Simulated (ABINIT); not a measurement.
# Quasiparticle gap of BN (P6_3/mmc) in ABINIT, part 3 of 3

Aim: the G0W0 gap of BN (P6_3/mmc) on PBE, step by step.

ABINIT 10.8.3; PBE and many-body steps on it, plane waves. Known limits of the many-body steps: not at the basis limit; coarse k mesh.

So far. Step 4 (Empty states on the mesh, 6×6×2 mesh, 74 bands): On this mesh the gap is 4.314 eV. Step 5 (Screening, 6×6×2 mesh, 66 bands, screening to 136.1 eV): Local fields lower ε∞ by 7 %. On a Γ-centred mesh this coarse the value itself is usually too large, while a short band sum pulls it down.

## Step 6: Self-energy, 6×6×2 mesh, 66 bands, screening to 136.1 eV

The self-energy is evaluated for the states that the input lists, and the levels follow from it, in one-shot runs by the linearised quasiparticle equation.

This step: G0W0 on PBE, plane waves, norm-conserving pseudopotentials.

Contents of run.abi:

```
acell 3*1.0 Angstrom
rprim 
  2.503989999987 0.000000000003 0.000000000000
  -1.251994999996 2.168518950810 0.000000000000
  0.000000000000 0.000000000000 6.661200000000
ntypat 2
znucl 5 7
natom 4
typat 1 1 2 2
xred 
  0.333333333333 0.666666666667 0.250000000000
  0.666666666667 0.333333333333 0.750000000000
  0.333333333333 0.666666666667 0.750000000000
  0.666666666667 0.333333333333 0.250000000000
pp_dirpath "pseudos"
pseudos "B.upf, N.upf"
ecut 36
ngkpt 6 6 2
nshiftk 1
shiftk 0 0 0
kptopt 1
chksymbreak 0
istwfk *1
occopt 1
irdwfk 1
optdriver 4
nband 66
gwcalctyp 0
ecutsigx 36
symsigma 1
nkptgw 3
kptgw 
  0.3333333333 0.3333333333 0.5000000000
  0.5000000000 0.0000000000 0.0000000000
  0.0000000000 0.0000000000 0.0000000000
bdgw 
  7 10
  7 10
  7 10
ecuteps 5
irdscr 1
ppmodel 1
indata_prefix "in"
outdata_prefix "out"
tmpdata_prefix "tmp"
```

Started as:

```
$ OMP_NUM_THREADS=1 mpirun -n 8 abinit run.abi > log
```

Numbers of over 12 decimals in the logs are rounded to 6 here.

The log of the run:

```text
.Version 10.8.3 of ABINIT. v10.8.2 released Aug 2026.

 Symmetries : space group P6_3/m m c (#194); Bravais hP (primitive hexag.)
[... echo of the input left out ...]
== DATASET  1 ==================================================================
-   mpi_nproc: 8, omp_nthreads: 1 (-1 if OMP is not activated)

--- !DatasetInfo
iteration_state: {dtset: 1, }
dimensions: {natom: 4, nkpt: 14, mband: 66, nsppol: 1, nspinor: 1, nspden: 1, mpw: 2542, }
cutoff_energies: {ecut:  36.0, pawecutdg:  -1.0, }
electrons: {nelect:   1.60000000E+01, charge:   0.00000000E+00, occopt:   1.00000000E+00, tsmear:   1.00000000E-02, }

 SIGMA: Calculation of the GW corrections

 Based on a program developped by R.W. Godby, V. Olevano, G. Onida, and L. Reining.
 Incorporated in ABINIT by V. Olevano, G.-M. Rignanese, and M. Torrent.
.Using double precision arithmetic ; gwpc =  8

[... cell and pseudopotentials left out ...]
--------------------------------------------------------------------------------

 ==== K-mesh for the wavefunctions ====
 Number of points in the irreducible wedge :    14
[... list of points left out ...]
 Together with 24 symmetry operations and time-reversal symmetry
 yields    72 points in the full Brillouin Zone.

 ==== Q-mesh for screening function ====
 Number of points in the irreducible wedge :    14
[... list of points left out ...]
 Together with 24 symmetry operations and time-reversal symmetry
 yields    72 points in the full Brillouin Zone.

 vcoul_init : cutoff-mode = AUXILIARY_FUNCTION
 q-points for optical limit:   1
     1)      0.000010    0.000020    0.000030
 setmesh: FFT mesh size selected  =    24x   24x   72
          total number of points  =        41472

 Number of electrons calculated from density =   16.0000; Expected =   16.0000
 average of density, n =  0.065550
 r_s =    1.5386
 omega_plasma =   24.6969 [eV]

 === KS Band Gaps ===
  >>>> For spin  1
   Minimum direct gap =   4.6696 [eV], located at k-point      :   0.3333  0.3333  0.5000
   Fundamental gap    =   4.3142 [eV], Top of valence bands at :   0.3333  0.3333  0.5000
                                       Bottom of conduction at :   0.5000  0.0000  0.0000
 SIGMA fundamental parameters:
 PLASMON POLE MODEL  1
 number of plane-waves for SigmaX                 2481
 number of plane-waves for SigmaC and W            139
 number of plane-waves for wavefunctions          2481
 number of bands                                    66
 number of independent spin polarizations            1
 number of spinorial components                      1
 number of k-points in IBZ                          14
 number of q-points in IBZ                          14
 number of symmetry operations                      24
 number of k-points in BZ                           72
 number of q-points in BZ                           72
 number of frequencies for dSigma/dE                 9
 frequency step for dSigma/dE [eV]                0.25
 number of omega for Sigma on real axis              0
 max omega for Sigma on real axis  [eV]           0.00
 zcut for avoiding poles [eV]                     0.10

 EPSILON^-1 parameters (SCR file):
 dimension of the eps^-1 matrix on file            139
 dimension of the eps^-1 matrix used               139
 number of plane-waves for wavefunctions          2481
 number of bands                                    66
 number of q-points in IBZ                          14
 number of frequencies                               2
 number of real frequencies                          1
 number of imag frequencies                          1

 matrix elements of self-energy operator (all in [eV])

 Perturbative Calculation

--- !SelfEnergy_ee
iteration_state: {dtset: 1, }
kpoint     : [   0.333,    0.333,    0.500, ]
spin       : 1
KS_gap     :    4.670
QP_gap     :    6.046
Delta_QP_KS:    1.376
data: !SigmaeeData |
     Band     E0 <VxcDFT>   SigX SigC(E0)      Z dSigC/dE  Sig(E)    E-E0       E
        7   2.782 -16.631 -20.009   2.818   0.804  -0.244 -17.081  -0.450   2.331
        8   2.782 -16.631 -20.009   2.818   0.804  -0.244 -17.081  -0.450   2.331
        9   7.451 -10.920  -5.614  -4.189   0.829  -0.206  -9.994   0.926   8.377
       10   7.451 -10.920  -5.614  -4.189   0.829  -0.206  -9.994   0.926   8.377

--- !SelfEnergy_ee
iteration_state: {dtset: 1, }
kpoint     : [   0.500,    0.000,    0.000, ]
spin       : 1
KS_gap     :    4.750
QP_gap     :    6.062
Delta_QP_KS:    1.312
data: !SigmaeeData |
     Band     E0 <VxcDFT>   SigX SigC(E0)      Z dSigC/dE  Sig(E)    E-E0       E
        7   1.355 -14.859 -18.688   2.891   0.803  -0.245 -15.612  -0.754   0.602
        8   2.345 -16.390 -19.991   2.949   0.802  -0.247 -16.913  -0.524   1.822
        9   7.096 -10.292  -5.351  -3.999   0.837  -0.195  -9.504   0.788   7.884
       10   8.440 -12.487  -6.973  -4.098   0.823  -0.216 -11.322   1.165   9.605

--- !SelfEnergy_ee
iteration_state: {dtset: 1, }
kpoint     : [   0.000,    0.000,    0.000, ]
spin       : 1
KS_gap     :    6.581
QP_gap     :    7.527
Delta_QP_KS:    0.946
data: !SigmaeeData |
     Band     E0 <VxcDFT>   SigX SigC(E0)      Z dSigC/dE  Sig(E)    E-E0       E
        7   1.476 -18.428 -22.813   3.597   0.810  -0.234 -19.066  -0.638   0.838
        8   1.476 -18.428 -22.813   3.597   0.810  -0.234 -19.066  -0.638   0.838
        9   8.056  -8.606  -4.434  -3.809   0.850  -0.176  -8.298   0.308   8.365
       10  13.045 -13.670  -7.110  -4.731   0.805  -0.243 -12.199   1.472  14.517

== END DATASET(S) ==============================================================
================================================================================

 -outvars: echo values of variables after computation  --------
           etotal      0.0000000000E+00
            nband          66
             nkpt          14
          spgroup         194
 [... the other variables as echoed above ...]

 Calculation completed.
```

Elapsed: 4.1 s, on 8 MPI ranks of Arm Neoverse V2, shared host; peak memory 0.88 GiB; 31 s of CPU time.

This step gave:

```
G0W0 gap on the points computed              : 5.553 eV
starting gap on the mesh                     : 4.314 eV
k of the valence top                         : 0.3333, 0.3333, 0.5
k of the conduction bottom                   : 0.5, 0, 0
Z at the valence top                         : 0.804
Z at the conduction bottom                   : 0.837
least direct G0W0 gap on the computed points : 6.046 eV
```

The gap on the mesh goes from 4.31 eV to 5.55 eV, a correction of +1.24 eV. The start differs from the 4.43 eV found before because the two sample other k points.

Limits: finite bands, cutoff and mesh; coarse k mesh. v1 is the top filled band, c1 the lowest empty one. The levels before and after the correction (eV, zero at the valence-band top of each column):

|  | conduction bottom | valence top |
| --- | --- | --- |
| Kohn-Sham | 4.31 | 0.00 |
| G0W0 | 5.55 | 0.00 |

|  | level | energy (eV) |
| --- | --- | --- |
| Kohn-Sham | (0.333 0.333 0.5) v2-v1 | 0.000 |
| Kohn-Sham | (0.333 0.333 0.5) c1-c2 | 4.670 |
| Kohn-Sham | (0.5 0 0) v2 | -1.427 |
| Kohn-Sham | (0.5 0 0) v1 | -0.436 |
| Kohn-Sham | (0.5 0 0) c1 | 4.314 |
| Kohn-Sham | (0.5 0 0) c2 | 5.659 |
| G0W0 | (0.333 0.333 0.5) v2-v1 | 0.000 |
| G0W0 | (0.333 0.333 0.5) c1-c2 | 6.046 |
| G0W0 | (0.5 0 0) v2 | -1.729 |
| G0W0 | (0.5 0 0) v1 | -0.509 |
| G0W0 | (0.5 0 0) c1 | 5.553 |
| G0W0 | (0.5 0 0) c2 | 7.274 |

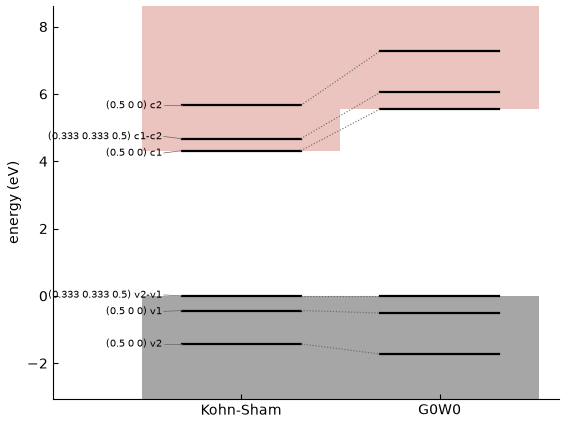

Levels before and after the correction. Shaded: valence and conduction bands.

## Step 7: Where the time went

Times are wall times on 8 MPI ranks of Arm Neoverse V2, shared host, good to a factor of about two.

| step | time | share | memory (GiB) |
| --- | --- | --- | --- |
| ground state | 6.9 s | 13 % | 0.54 |
| bands along the symmetry lines | 9.7 s | 18 % | 0.51 |
| empty states on the mesh | 25 s | 46 % | 3.2 |
| screening | 8.1 s | 15 % | 0.9 |
| self-energy | 4.1 s | 8 % | 0.88 |

## Step 8: What came out

| Property | Result |
| --- | --- |
| PBE gap | 4.29 eV, indirect |
| G0W0 gap on the mesh | 5.55 eV |
| G0W0 gap over the zone (rigid shift) | 5.53 eV |
| GW settings | 6×6×2 mesh, 66 bands, screening to 136.1 eV, Godby-Needs plasmon pole |
| known limits | not at the basis limit; coarse k mesh |

G0W0 moves the gap on the mesh from 4.31 eV to 5.55 eV (+1.24 eV), with Z of 0.80 and 0.84 at the edges. The mesh misses the band edges by 0.02 eV in all; a rigid shift gives 5.53 eV for the zone. Local fields lower the RPA ε∞ on this mesh from 4.55 to 4.24; a Γ-centred mesh this coarse tends to raise both, most where the direct gap is narrow, while a short band sum lowers them. Only 3 of the mesh's irreducible points were corrected, so a valley elsewhere could overtake. The dearest step here is «empty states on the mesh». Against experiment, by G0W0@PBE: the direct gap of 6.05 eV lies +0.07 eV from the measured 5.98 eV (exciton, quoted 2008). An exciton line or allowed optical edge lies below the quasiparticle gap by the binding energy; a forbidden edge can push the onset above it. The calculation has static nuclei and no excitons; a measured gap holds zero-point and thermal motion, which mostly lowers it. Bands and cutoff are finite, so the gap is not at the basis limit. The miss can reach some tenths of an eV and take either sign; the mesh is an error of its own. In the G0W0 run levels were corrected at 3 k points alone, so a gap called «on the mesh» is the least over those, and an edge elsewhere would be missed. The 6×6×2 mesh is coarse for this cell, which bears on the long-range parts of exchange and screening.

[Paths, hosts, dates, memory and timing lines, banners, echoed tables and standing remarks are left out of the program output.]

[Logs are printed without paths, hosts, clocks, repeated set-up lines and the standing remarks that a program may print on its own settings, such as how far it seeks lower states.]

[Runs of the session that timed out or met a known fault of the program may be left out.]

[Hosts, paths, dates, database ids (printed as entryN), source tags and the programs' standing remarks are cut or masked in the printed files.]

[G0W0 gaps are taken among the corrected bands and points alone; a level outside them can change the order at an edge.]

[Where the unnamed code stands beside ABINIT at settings called matched, ABINIT's density can come from a denser mesh and the files from another edition; pairs whose starting gaps differed by over 0.03 eV were left out, so agreement reads better than it is.]
